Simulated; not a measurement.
**Geometry relaxation of Al9C (part 1 of 2)**

- system: Al9C (slab, 10 atoms in the cell)
- method: DFT PBE, scalar-relativistic, plane waves, PAW, PAW set soft_1, no spin polarisation

The structure derives from a Materials Project entry. The input holds or restrains some coordinates.

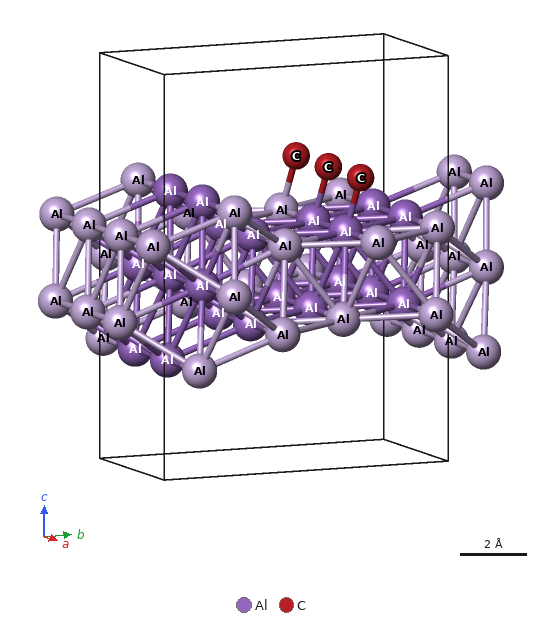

Figure 1. The input geometry (ball-and-stick view of the 2 × 1 repeat of the cell, with the vacuum cut short, seen slightly off an axis; neighbours outside the cell are drawn fainter).

## The input
```yaml
crystal:
  lattice:
    - [2.8535431553, 0.0, 0.0]
    - [-1.4267715776, 9.701484238, 0.0]
    - [0.0, 0.0, 20.2903703519]
  atoms:
    - { symbol: Al, position: [0.5324432082, 0.0648864163, 0.1971378506] }
    - { symbol: Al, position: [0.6709612116, 0.3419224231, 0.2462112388] }
    - { symbol: Al, position: [0.2986648122, 0.5973296244, 0.2560259164] }
    - { symbol: Al, position: [0.9263684129, 0.8527368258, 0.265840594] }
    - { symbol: Al, position: [0.0639544186, 0.1277109169, 0.3154271774] }
    - { symbol: Al, position: [0.1995835202, 0.4042231294, 0.3707799915] }
    - { symbol: Al, position: [0.8288001075, 0.6596656514, 0.3785021758] }
    - { symbol: Al, position: [0.4526153831, 0.9110819252, 0.3874246337] }
    - { symbol: Al, position: [0.5924854486, 0.1814072004, 0.4332286794] }
    - { symbol: C, position: [1.0924854486, 0.6814072004, 0.4638418138] }
basis:
  ecutwfc: 420
kpoints:
  mp_grid: { grid: [9, 3, 1] }
hamiltonian:
  xc: pbe
  pseudopotentials: { kind: paw, paw: { folder: soft_1 } }
scf:
  occupations: { method: gaussian, width: 0.1 }
output:
  forces: true
  eigenvalues: true
relax:
  adjacent_minimum: "off"
  f_tol: 0.025
  max_steps: 16
  constraints: [{ sites: [0, 1, 2, 3, 4, 5, 6, 7, 8] }, { sites: [9], fix: xy }]
efield:
  axis: 3
  dipole_correction: true
  ramp_width: 0.04
```

Hardware: 1 thread of Arm Neoverse N1, 98 GiB of memory available, shared host.

Launched with:
```bash
dft run input.yaml --threads 1 --pin off --max-ram 3072MiB --backend cpu --events-out ev --progress --plain --runs-dir out
```

## Log
```
Engine: dft, aarch64-unknown-linux-gnu
Pseudopotentials: kind: paw
Pseudopotential: Al, paw, valence charge 3, recommended cutoff 420 eV (normal), [file]
Pseudopotential: C, paw, valence charge 4, recommended cutoff 420 eV (normal), [file]
Functional definition: PBE
  parameter kappa = 0.804
  parameter beta = 0.06672455060314922
  exchange = pbe_x(kappa = kappa, mu = beta*pi^2/3)
  correlation = pbe_c(beta = beta)
Crystal: 10 atoms, lattice volume = 561.711 Å³
Basis set: ecut = 420 eV, 10991 PW (Γ), exchange–correlation on 40×144×288 points (8 copies of the dense FFT grid, shifted against one another)
Bands: 26, of which v1, the nominal top of the filled ones, is band 16 counted from 1 (15 counted from 0)
Symmetry: 1 space group operations
Space group: P1 (ITA 1), of the structure as read, at distance tolerance 8.3e-5 Å
k-points: 14 of 27 (time reversal used)
Non-local potential: Al, projectors of the file, l = 0: 2, l = 1: 2, l = 2: 1
Non-local potential: C, projectors of the file, l = 0: 2, l = 1: 2, l = 2: 1
PAW form: soft (Blöchl's): semilocal exchange-correlation on the pseudo side does not see the compensation charge
PAW one-centre angular grid: Al, 110 points (default); XC on 64 Gauss nodes
PAW one-centre angular grid: C, 110 points (default); XC on 64 Gauss nodes
Initial density: superposition of atomic densities (neutral atoms: chi_scale 0, normalization atom)
Initial wavefunctions: pseudopotential atomic-orbital guess
Functional: x = pbe(κ = 0.804, μ = 0.2195149727645171), c = pbe(β = 0.06672455060314922)
SCF iter   1: F=—  HF=-5083.371774 eV  |F-HF|=—  |Δ(HF+E_count)|=         —  Δρ=3.08e-2  dr2=2.45e1  ethr=3.10e-3  p=-0.000 e·Å  D=-6.10e-9 V/Å  ΔV_dip=0.00 eV  dr2_dipole=3.95e0  V_vac-E_F(+/−)=6.55/6.55 eV  ⟨swp⟩=10.0  Hψ=2550  notcnv=0
efield: sawtooth ramp at fractional position 0.8105 (placed from the atoms, in the widest stretch of the axis that holds none; the zero of the levels goes with the place), width 0.0400; the density the first Hamiltonian is built on has a dipole p = -0.000 e·Å; the dipole correction subtracts the counter field D = -6.10e-9 V/Å, which shifts the + side's vacuum level by +0.00 eV against the − side's; the planar-averaged density in the ramp window peaks in size at 6.6e-8 e/Å³
preconditioner: auto → LDOS  [metal: Δε(μ)=0.019 eV  Ē_g=6.379 eV  σ=0.100 eV  W_gap=0.10  n_scr=46 (ndim 8)  ℏωp=8.7 eV  f_vac=0.537  D(μ)=4.30/eV (n_scr^D=20)  β→1.0]
SCF iter   2: F=—  HF=-5081.352225 eV  |F-HF|=—  |Δ(HF+E_count)|=    2.02e0  Δρ=2.18e-2  dr2=7.13e0  ethr=3.10e-3  p=-0.345 e·Å  D=-1.11e-1 V/Å  ΔV_dip=2.25 eV  dr2_dipole=1.74e0  V_vac-E_F(+/−)=5.41/3.15 eV  ⟨swp⟩=4.4  Hψ=977  notcnv=0  defer=43
SCF iter   3: F=—  HF=-5080.815272 eV  |F-HF|=—  |Δ(HF+E_count)|=   5.37e-1  Δρ=4.12e-3  dr2=2.64e-1  ethr=3.10e-3  p=-0.142 e·Å  D=-4.58e-2 V/Å  ΔV_dip=0.93 eV  dr2_dipole=6.84e-2  V_vac-E_F(+/−)=5.48/4.55 eV  ⟨swp⟩=3.5  Hψ=756  notcnv=0  defer=42
SCF iter   4: F=—  HF=-5080.785304 eV  |F-HF|=—  |Δ(HF+E_count)|=   3.00e-2  Δρ=8.67e-4  dr2=9.16e-3  ethr=8.51e-4  p=-0.197 e·Å  D=-6.33e-2 V/Å  ΔV_dip=1.29 eV  dr2_dipole=9.02e-4  V_vac-E_F(+/−)=5.47/4.18 eV  ⟨swp⟩=2.1  Hψ=536  notcnv=0  defer=43
SCF iter   5: F=—  HF=-5080.784927 eV  |F-HF|=—  |Δ(HF+E_count)|=   3.76e-4  Δρ=2.87e-4  dr2=1.44e-3  ethr=2.95e-5  p=-0.193 e·Å  D=-6.22e-2 V/Å  ΔV_dip=1.26 eV  dr2_dipole=4.10e-4  V_vac-E_F(+/−)=5.42/4.16 eV  ⟨swp⟩=2.2  Hψ=571  notcnv=0  defer=43
SCF iter   6: F=—  HF=-5080.785130 eV  |F-HF|=—  |Δ(HF+E_count)|=   2.02e-4  Δρ=8.32e-5  dr2=5.70e-5  ethr=4.65e-6  p=-0.192 e·Å  D=-6.17e-2 V/Å  ΔV_dip=1.25 eV  dr2_dipole=6.09e-6  V_vac-E_F(+/−)=5.41/4.16 eV  ⟨swp⟩=1.9  Hψ=428  notcnv=0  defer=43
SCF iter   7: F=-5080.785165 eV  HF=-5080.785163 eV  |F-HF|=1.72e-6  |Δ(HF+E_count)|=   3.34e-5  Δρ=1.90e-5  dr2=3.56e-6  ethr=5.04e-8  p=-0.191 e·Å  D=-6.16e-2 V/Å  ΔV_dip=1.25 eV  dr2_dipole=5.77e-9  V_vac-E_F(+/−)=5.41/4.16 eV  ⟨swp⟩=20.8  Hψ=2745  notcnv=0
SCF 1 converged in 7 iterations: F = -5080.785165 eV  dr2 = 3.56e-6
  greatest PAW one-centre occupation: 0.743 electrons in one spin orbital (limit 2), on the C atom at site 9 (counted from 0), in its partial waves of l = 0
relax step   1: F+E_penalty+E_count = -5080.78516465 eV  Δ(F+E_penalty+E_count) = +0.000e0 eV  max|allowed force component| = 9.527e-2 eV/Å  Δτ_max = 0.0000 Å  (7 SCF iters, dr2 threshold 1.56e-5 eV, accepted)
Initial density: handed on by an earlier stage of this run
Initial wavefunctions: those handed on with the density
iter 1 solved again at ethr=2.48e-6 eV; its pass at ethr=3.10e-3 eV (dr2=7.68e-4 eV) is discarded
SCF iter   1: F=—  HF=-5080.785397 eV  |F-HF|=—  |Δ(HF+E_count)|=         —  Δρ=1.86e-4  dr2=7.64e-4  ethr=2.48e-6  p=-0.191 e·Å  D=-6.16e-2 V/Å  ΔV_dip=1.25 eV  dr2_dipole=1.03e-4  V_vac-E_F(+/−)=5.41/4.16 eV  ⟨swp⟩=1.0  Hψ=1064  notcnv=0
efield: sawtooth ramp at fractional position 0.8105 (handed on by an earlier solve), width 0.0400; the density the first Hamiltonian is built on has a dipole p = -0.191 e·Å; the dipole correction subtracts the counter field D = -6.16e-2 V/Å, which shifts the + side's vacuum level by +1.25 eV against the − side's; the planar-averaged density in the ramp window peaks in size at 2.6e-7 e/Å³
preconditioner: auto → LDOS  [metal: Δε(μ)=0.082 eV  Ē_g=6.058 eV  σ=0.100 eV  W_gap=0.43  n_scr=46 (ndim 8)  ℏωp=8.7 eV  f_vac=0.561  D(μ)=4.64/eV (n_scr^D=20)  β→1.0]
SCF iter   2: F=—  HF=-5080.785350 eV  |F-HF|=—  |Δ(HF+E_count)|=   4.69e-5  Δρ=5.82e-5  dr2=7.54e-5  ethr=2.47e-6  p=-0.192 e·Å  D=-6.17e-2 V/Å  ΔV_dip=1.25 eV  dr2_dipole=1.50e-5  V_vac-E_F(+/−)=5.41/4.16 eV  ⟨swp⟩=1.3  Hψ=325  notcnv=0
SCF iter   3: F=—  HF=-5080.785418 eV  |F-HF|=—  |Δ(HF+E_count)|=   6.73e-5  Δρ=1.51e-5  dr2=4.37e-6  ethr=2.43e-7  p=-0.191 e·Å  D=-6.16e-2 V/Å  ΔV_dip=1.25 eV  dr2_dipole=5.16e-7  V_vac-E_F(+/−)=5.41/4.16 eV  ⟨swp⟩=2.4  Hψ=493  notcnv=0
SCF iter   4: F=—  HF=-5080.785418 eV  |F-HF|=—  |Δ(HF+E_count)|=   2.06e-7  Δρ=3.40e-6  dr2=1.25e-7  ethr=1.41e-8  p=-0.191 e·Å  D=-6.16e-2 V/Å  ΔV_dip=1.25 eV  dr2_dipole=3.79e-9  V_vac-E_F(+/−)=5.41/4.16 eV  ⟨swp⟩=1.7  Hψ=433  notcnv=0
SCF iter   5: F=-5080.785418 eV  HF=-5080.785418 eV  |F-HF|=1.84e-8  |Δ(HF+E_count)|=   1.83e-7  Δρ=8.45e-7  dr2=4.90e-9  ethr=3.23e-10  p=-0.191 e·Å  D=-6.16e-2 V/Å  ΔV_dip=1.25 eV  dr2_dipole=1.20e-10  V_vac-E_F(+/−)=5.41/4.16 eV  ⟨swp⟩=10.8  Hψ=1653  notcnv=0
SCF 2 converged in 5 iterations: F = -5080.785418 eV  dr2 = 4.90e-9
relax step   2: F+E_penalty+E_count = -5080.78541798 eV  Δ(F+E_penalty+E_count) = -2.533e-4 eV  max|allowed force component| = 4.796e-2 eV/Å  Δτ_max = 0.0035 Å  (5 SCF iters, accepted)
SCF iter   1: F=—  HF=-5080.785484 eV  |F-HF|=—  |Δ(HF+E_count)|=         —  Δρ=1.90e-4  dr2=7.91e-4  ethr=2.50e-5  p=-0.191 e·Å  D=-6.16e-2 V/Å  ΔV_dip=1.25 eV  dr2_dipole=1.05e-4  V_vac-E_F(+/−)=5.41/4.16 eV  ⟨swp⟩=1.0  Hψ=588  notcnv=0
efield: sawtooth ramp at fractional position 0.8105 (handed on by an earlier solve), width 0.0400; the density the first Hamiltonian is built on has a dipole p = -0.191 e·Å; the dipole correction subtracts the counter field D = -6.16e-2 V/Å, which shifts the + side's vacuum level by +1.25 eV against the − side's; the planar-averaged density in the ramp window peaks in size at 2.5e-7 e/Å³
preconditioner: auto → LDOS  [metal: Δε(μ)=0.082 eV  Ē_g=6.059 eV  σ=0.100 eV  W_gap=0.43  n_scr=46 (ndim 8)  ℏωp=8.7 eV  f_vac=0.561  D(μ)=4.65/eV (n_scr^D=20)  β→1.0]
SCF iter   2: F=—  HF=-5080.785432 eV  |F-HF|=—  |Δ(HF+E_count)|=   5.21e-5  Δρ=6.20e-5  dr2=7.86e-5  ethr=2.55e-6  p=-0.191 e·Å  D=-6.17e-2 V/Å  ΔV_dip=1.25 eV  dr2_dipole=1.30e-5  V_vac-E_F(+/−)=5.41/4.16 eV  ⟨swp⟩=1.0  Hψ=476  notcnv=0
SCF iter   3: F=—  HF=-5080.785501 eV  |F-HF|=—  |Δ(HF+E_count)|=   6.92e-5  Δρ=1.67e-5  dr2=5.10e-6  ethr=2.53e-7  p=-0.191 e·Å  D=-6.16e-2 V/Å  ΔV_dip=1.25 eV  dr2_dipole=5.63e-7  V_vac-E_F(+/−)=5.41/4.16 eV  ⟨swp⟩=2.4  Hψ=532  notcnv=0
SCF iter   4: F=—  HF=-5080.785501 eV  |F-HF|=—  |Δ(HF+E_count)|=   2.07e-7  Δρ=3.80e-6  dr2=1.85e-7  ethr=1.65e-8  p=-0.191 e·Å  D=-6.16e-2 V/Å  ΔV_dip=1.25 eV  dr2_dipole=1.35e-8  V_vac-E_F(+/−)=5.41/4.16 eV  ⟨swp⟩=1.4  Hψ=402  notcnv=0
SCF iter   5: F=-5080.785501 eV  HF=-5080.785501 eV  |F-HF|=2.10e-8  |Δ(HF+E_count)|=   2.07e-7  Δρ=8.84e-7  dr2=4.02e-9  ethr=3.23e-10  p=-0.191 e·Å  D=-6.16e-2 V/Å  ΔV_dip=1.25 eV  dr2_dipole=6.53e-11  V_vac-E_F(+/−)=5.41/4.16 eV  ⟨swp⟩=9.5  Hψ=1688  notcnv=0
SCF 3 converged in 5 iterations: F = -5080.785501 eV  dr2 = 4.02e-9
relax step   3: F+E_penalty+E_count = -5080.78550141 eV  Δ(F+E_penalty+E_count) = -8.343e-5 eV  max|allowed force component| = 7.739e-4 eV/Å  Δτ_max = 0.0035 Å  (5 SCF iters, accepted)
```

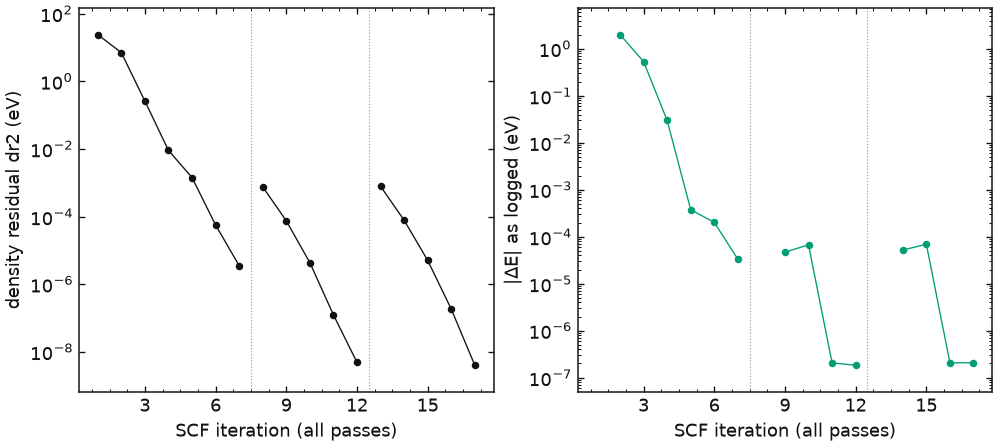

Figure 2. Convergence of the self-consistent field: density residual dr2 and size of the energy change against the SCF iteration. The dotted lines part the SCF passes of the relaxation: geometry steps, rejected trials and re-solves on a re-selected basis. The passes take 7, 5 and 5 iterations.

Run time: the PBE relaxation behind this (10 atoms in its input) needed 1.9 min on one thread of Arm Neoverse N1. The machine was shared, and the program was a development build.
